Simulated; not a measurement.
**Run report: KBr, single-point calculation**

The run: single-point calculation of KBr (R3m, 2 atoms in the cell). Method and program: DFT, LDA, PAW with the program's default frozen-core files, scalar-relativistic; levels at fixed fractional wave vectors of a strained or displaced cell, no spin polarisation.

The structure derives from an entry of the Crystallography Open Database. It belongs to a series of runs on one base structure; here: atom 1 moved by [-0.01, -0.01, -0.01] Å, PAW files. Figures and captions count atoms from 1; the log counts them from 0 in places.

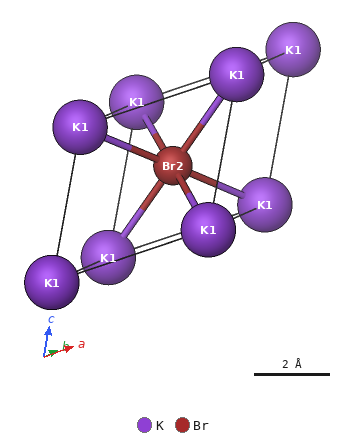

Fig. 1: The structure (ball-and-stick view of the cell of the calculation, seen at an oblique angle; atoms are numbered from 1 in the order of the input). An atom can appear more than once, as a periodic image. Near neighbours in the periodic cell (some may lie outside the picture): K has 6 Br at 3.18 to 3.20 Å; Br has 6 K at 3.18 to 3.20 Å.

The input
```yaml
crystal:
  lattice:
    - [0.0, 3.18755331232, 3.18755331232]
    - [3.18755331232, 0.0, 3.18755331232]
    - [3.18755331232, 3.18755331232, 0.0]
  atoms:
    - { symbol: K, position: [-0.001568601215, -0.001568601215, -0.001568601215] }
    - { symbol: Br, position: [0.5, 0.5, 0.5] }
kpoints:
  mp_grid: { grid: [6, 6, 6] }
scf:
  occupations: { method: fixed }
  convergence: { dr2_threshold: 1.0e-10 }
hamiltonian:
  xc: lda
  pseudopotentials: { kind: paw }
output:
  forces: true
  stress: true
  eigenstates:
    kpoints:
      - [0.0, 0.0, 0.0]
      - [-0.5, 0.0, -0.5]
      - [0.0, -0.5, -0.5]
      - [-0.5, -0.5, 0.0]
      - [-0.5, 0.0, 0.0]
      - [0.0, -0.5, 0.0]
      - [0.0, 0.0, -0.5]
      - [-0.5, -0.5, -0.5]
  eigenvalues: true
```

Run on 1 thread of Arm Neoverse V2, 24 GiB of memory available, shared host.

Command:
```bash
dft run input.yaml --threads 1 --pin off --max-ram 3072MiB --backend cpu --events-out ev --progress --plain --runs-dir out
```

The program's output
```
Engine: dft, aarch64-unknown-linux-gnu
Pseudopotentials: kind: paw
Pseudopotential: K, paw, valence charge 9, recommended cutoff 420 eV (normal), K.paw
Pseudopotential: Br, paw, valence charge 7, recommended cutoff 420 eV (normal), Br.paw
Functional definition: SPW92
  exchange = slater_x
  correlation = pw_c
Crystal: 2 atoms, lattice volume = 64.774 Å³
Basis set: ecut = 420 eV, 1243 PW (Γ)
Bands: 12, of which v1, the nominal top of the filled ones, is band 8 counted from 1 (7 counted from 0)
Symmetry: 6 space group operations
Space group: R3m (ITA 160), of the structure as read, at distance tolerance 4.0e-5 Å
k-points: 32 of 216 (time reversal used)
Non-local potential: K, projectors of the file, l = 0: 3, l = 1: 2, l = 2: 2
Non-local potential: Br, projectors of the file, l = 0: 2, l = 1: 2, l = 2: 2
PAW form: soft (Blöchl's): semilocal exchange-correlation on the pseudo side does not see the compensation charge
PAW frozen core: K, regenerated for the run's functional, and the local potential with it (the file was generated under x = pbe(κ = 0.804, μ = 0.2195149727645171), c = pbe(β = 0.06672455060314922))
PAW frozen core: Br, regenerated for the run's functional, and the local potential with it (the file was generated under x = pbe(κ = 0.804, μ = 0.2195149727645171), c = pbe(β = 0.06672455060314922))
PAW one-centre angular grid: K, 110 points (default); XC on 64 Gauss nodes
PAW one-centre angular grid: Br, 110 points (default); XC on 64 Gauss nodes
Initial density: superposition of atomic densities (neutral atoms: chi_scale 0, normalization atom), corrected by the library's trained network
Initial wavefunctions: pseudopotential atomic-orbital guess
Functional: x = slater, c = lda
SCF iter   1: F=—  HF=-4193.640905 eV  |F-HF|=—  |Δ(HF+E_count)|=         —  Δρ=4.98e-3  dr2=9.67e-3  ethr=1.77e-3  ⟨swp⟩=5.4  Hψ=2105  notcnv=0  defer=59
preconditioner: auto → none  [insulator: Δε(μ)=4.280 eV  Ē_g=14.649 eV  n_scr=14 (ndim 8)  ℏωp=17.3 eV  f_vac=0.041  ε∞_Penn≈2.4]
SCF iter   2: F=—  HF=-4193.638124 eV  |F-HF|=—  |Δ(HF+E_count)|=   2.78e-3  Δρ=2.41e-3  dr2=1.77e-3  ethr=6.04e-5  ⟨swp⟩=2.4  Hψ=858  notcnv=0  defer=62
SCF iter   3: F=—  HF=-4193.637695 eV  |F-HF|=—  |Δ(HF+E_count)|=   4.29e-4  Δρ=2.14e-4  dr2=1.99e-5  ethr=1.10e-5  ⟨swp⟩=1.0  Hψ=384  notcnv=0  defer=62
SCF iter   4: F=—  HF=-4193.637692 eV  |F-HF|=—  |Δ(HF+E_count)|=   2.67e-6  Δρ=3.17e-5  dr2=5.06e-7  ethr=1.25e-7  ⟨swp⟩=2.1  Hψ=645  notcnv=0  defer=51
SCF iter   5: F=—  HF=-4193.637690 eV  |F-HF|=—  |Δ(HF+E_count)|=   2.23e-6  Δρ=1.51e-5  dr2=4.88e-8  ethr=3.16e-9  ⟨swp⟩=2.0  Hψ=587  notcnv=0  defer=3
SCF iter   6: F=—  HF=-4193.637690 eV  |F-HF|=—  |Δ(HF+E_count)|=   4.19e-9  Δρ=3.11e-6  dr2=7.04e-9  ethr=3.05e-10  ⟨swp⟩=2.1  Hψ=619  notcnv=0  defer=3
SCF iter   7: F=—  HF=-4193.637690 eV  |F-HF|=—  |Δ(HF+E_count)|=   2.06e-9  Δρ=1.50e-6  dr2=1.33e-9  ethr=4.40e-11  ⟨swp⟩=2.2  Hψ=569  notcnv=0  defer=3
SCF iter   8: F=—  HF=-4193.637690 eV  |F-HF|=—  |Δ(HF+E_count)|=  4.92e-10  Δρ=4.57e-7  dr2=1.03e-10  ethr=8.29e-12  ⟨swp⟩=2.6  Hψ=582  notcnv=0  defer=3
SCF iter   9: F=-4193.637690 eV  HF=-4193.637690 eV  |F-HF|=1.82e-12  |Δ(HF+E_count)|=  4.09e-11  Δρ=2.80e-8  dr2=5.65e-13  ethr=1.00e-12  ⟨swp⟩=7.1  Hψ=2171  notcnv=0
SCF 1 converged in 9 iterations: F = -4193.637690 eV  dr2 = 5.65e-13
  greatest PAW one-centre occupation: 0.985 electrons in one spin orbital (limit 2), on the K atom at site 0 (counted from 0), in its partial waves of l = 0
NSCF: frozen V_eff on 8 k-points
SCF converged after 9 iterations
Free energy (F): -4193.637690 eV
Harris-Foulkes:  -4193.637690 eV  (|F-HF|=1.82e-12)
Internal energy: -4193.637690 eV  (E = F + TS)
E sigma→0 (E₀):  -4193.637690 eV
Fermi energy:    1.542308 eV
--- Per-component energies (eV) ---
  E_band       = -124.307613
  E_kinetic    = 389.101801
  E_local      = -798.995549  (includes V_loc(G=0)·N_el)
  E_nonlocal   = 87.265947
  E_hartree    = 255.342379
  E_xc         = -395.279661
  E_vxc        = -269.750337  (∫ρ·V_xc dr)
  E_paw        = -2903.338627  (= ΣΔE_a)
  E_vpaw       = -42.614240  (= ΣTr[D̂ρ^β])
  E_aug_tail   = -0.000003  (compensation charges beyond the density's cutoff)
  E_ewald      = -828.197989
  E_core_change = 0.464011  (= ΣΔE_core)
  E_smearing   = -0.000000  (= −TS)
  E_closure    = 0.000000  (closes the sum)
  Σ components = -4193.637690   (vs F -4193.637690, Δ=0.00e0)
--- Forces (eV/Å), atoms counted from 1 ---
  atom   1  K      0.01617643     0.01617643     0.01617643
  atom   2  Br    -0.01617654    -0.01617654    -0.01617654
  max |Σ_I F_I| component: 1.13e-7 eV/Å
--- Stress (GPa, compression-positive) ---
       -0.030865      -0.000749      -0.000749
       -0.000749      -0.030865      -0.000749
       -0.000749      -0.000749      -0.030865
  P = ⅓ Tr σ = -0.0309 GPa (-0.309 kbar)
--- Band table (eV; the first three rows and the last of 32) ---
  k-point 0: bands = ["-25.7210", "-10.9653", "-9.4062", "-9.4062", "-9.4061", "1.5423", "1.5423", "1.5423", "5.8585", "8.8948", "8.8948", "8.8955"]
  k-point 1: bands = ["-25.7183", "-11.0193", "-9.4082", "-9.4082", "-9.3287", "1.0706", "1.4203", "1.4204", "6.6073", "8.7609", "9.2563", "9.2568"]
  k-point 2: bands = ["-25.7128", "-11.1151", "-9.4121", "-9.4121", "-9.1845", "0.3593", "1.1956", "1.1957", "7.6836", "9.2216", "10.2240", "10.2243"]
  k-point 31: bands = ["-25.7100", "-11.1583", "-9.4140", "-9.4140", "-9.1164", "0.0661", "1.0913", "1.0913", "8.0044", "9.8449", "11.3145", "11.3145"]
```

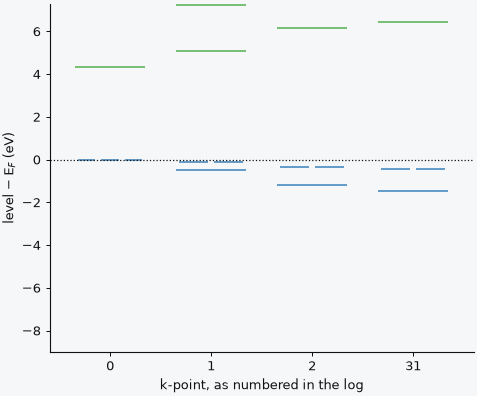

Fig. 2: Kohn–Sham levels near the Fermi level (dotted) at the few k-points that the log prints; levels within 0.02 eV of each other stand side by side. Among these points the highest filled and lowest empty levels are 4.32 eV apart, which is the gap on the mesh.

Results in brief

| quantity | value |
| --- | --- |
| outcome | converged |
| space group (tolerance 0.01 Å) | R3m (160) |
| electrons treated | 16 |
| free energy | −4193.6377 eV |
| Fermi energy | 1.542 eV |
| gap on the k-point mesh | 4.32 eV |
| pressure | −0.03 GPa |
| largest force (length of the vector) | 0.028 eV/Å |
| wall time | 3.1 s |
| peak memory | 0.29 GiB |
